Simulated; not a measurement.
## Run report: AlSi₂H₆ (charge +1), single-point calculation

The run: single-point calculation of AlSi₂H₆, charge +1. Method and program: RKS PBE0-D4/def2-TZVPP.

The geometry comes from this level: PBE0-D4/def2-TZVP.

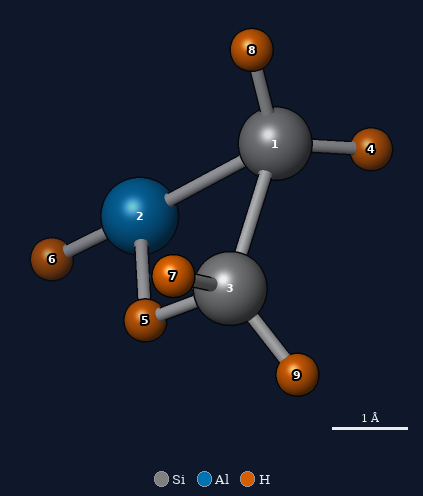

Figure 1. The structure (ball-and-stick view, seen at a tilt; atoms are numbered from 1 in the order of the input). Sticks mark near contacts. Bond lengths as drawn: Al–H 1.56 to 1.96 Å, Al–Si 2.41 Å, H–Si 1.48 to 1.58 Å and Si–Si 2.35 Å.

**Key numbers**

| quantity | value |
| --- | --- |
| outcome | converged |
| total energy | −22432.6938 eV |
| mean-field energy | −22432.5492 eV |
| dispersion energy | −0.1446 eV |
| SCF solution under orbital rotations | stable |
| HOMO | −12.41 eV |
| LUMO | −7.54 eV |
| hardware | 2 threads of Arm Neoverse V2, 23 GiB of memory available, shared host |
| wall time | 3.8 s (CPU time 7.3 s) |
| peak memory | 0.45 GiB |

**Input**
```yaml
crystal:
  periodic: [false, false, false]
  atoms:
    - {symbol: Si, position_ang: [-0.681408, -0.095597, -0.686100]}
    - {symbol: Al, position_ang: [0.115198, 1.522493, 0.904949]}
    - {symbol: Si, position_ang: [0.605650, -1.275283, 0.891235]}
    - {symbol: H, position_ang: [-2.136311, -0.344786, -0.606676]}
    - {symbol: H, position_ang: [0.947258, -0.018084, 1.792027]}
    - {symbol: H, position_ang: [0.599708, 2.625765, 1.902400]}
    - {symbol: H, position_ang: [1.957123, -1.704185, 0.472292]}
    - {symbol: H, position_ang: [-0.084643, 0.006902, -2.033960]}
    - {symbol: H, position_ang: [-0.095802, -2.148137, 1.856128]}
basis:
  gaussian: {orbitals: def2-TZVPP}
total_charge: 1
hamiltonian: {xc: pbe0, dispersion: d4}
output: {orbitals: {seedname: orbitals}}
```

Launch command:
```bash
dft run in.yaml --threads 2 --pin off --events-out ev --progress --plain --max-ram 4352MiB
```

**What the program printed**
```
Functional definition: PBE0
  name "PBE0"
  cite "Adamo & Barone, J. Chem. Phys. 110, 6158 (1999) doi:10.1063/1.478522"
  cite "Perdew, Burke & Ernzerhof, Phys. Rev. Lett. 77, 3865 (1996) doi:10.1103/PhysRevLett.77.3865"
  parent pbe
  parameter a = 0.25
  parameter kappa = 0.804
  parameter beta = 0.06672455060314922
  exchange = (1 - a)*pbe_x(kappa = kappa, mu = beta*pi^2/3) + a*exact_x
  correlation = pbe_c(beta = beta)
1236 factors; their error is unknown
mean field evaluation 1: about -22430.5801 eV, gradient 2.2e1 eV
mean field evaluation 2: about -22431.0989 eV, gradient 2.0e1 eV
mean field evaluation 4: about -22432.5092 eV, gradient 5.7e-1 eV
mean field evaluation 8: about -22432.5491 eV, gradient 1.7e-1 eV
mean field -22432.54915780 eV, -824.3809762214 hartree, gradient 8.1e-5 eV, S^2 0.000000; 0 other end points of the search recorded, 0 dependent functions left out
reference -22432.54919660 eV, -824.3809776472 hartree; 23, 23 occupied and 187, 187 virtual orbitals, 1236 factors
Total energy: -22432.69383526 eV, -824.3862930197 hartree
```

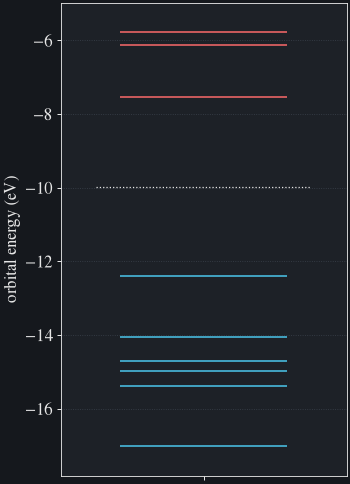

Figure 2. Orbital energies near the frontier; the dotted line parts filled from empty levels, and levels within 0.02 eV of each other stand side by side. Highest filled −12.41 eV, lowest empty −7.54 eV, 4.87 eV apart.
